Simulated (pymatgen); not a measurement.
# What a change of the lattice constants does to the lines of MgB₂C₂

MgB₂C₂, orthorhombic, space group Cmce (No. 64); a = 10.882 Å, b = 9.430 Å and c = 7.407 Å (computed by DFT). Kinematic patterns for Cu Kα₁ radiation (1.5406 Å), computed for this cell and for copies with all axes scaled by −2.0 % and +0.5 %.

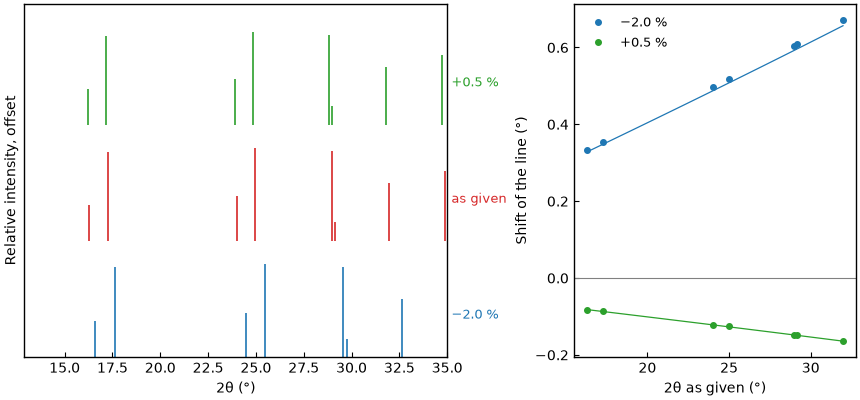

When every axis shrinks by 2.0 %, (200) at 16.28° moves by 0.33° and (131) at 31.98° by 0.67°. Differentiating Bragg's law gives Δ(2θ) = −2 tan θ · Δd/d (the curves on the right), so the same strain shifts lines at high angles most. That's why lattice constants are best taken from them. The structure is taken as given: this run doesn't tell whether it is the form that the compound takes at room conditions.

What the underlying runs cost (pymatgen, X-ray powder pattern, MgB2C2): 3 runs, 0.92 to 0.97 s each, on 1 thread of Intel Xeon 6975P-C (Granite Rapids), shared host.
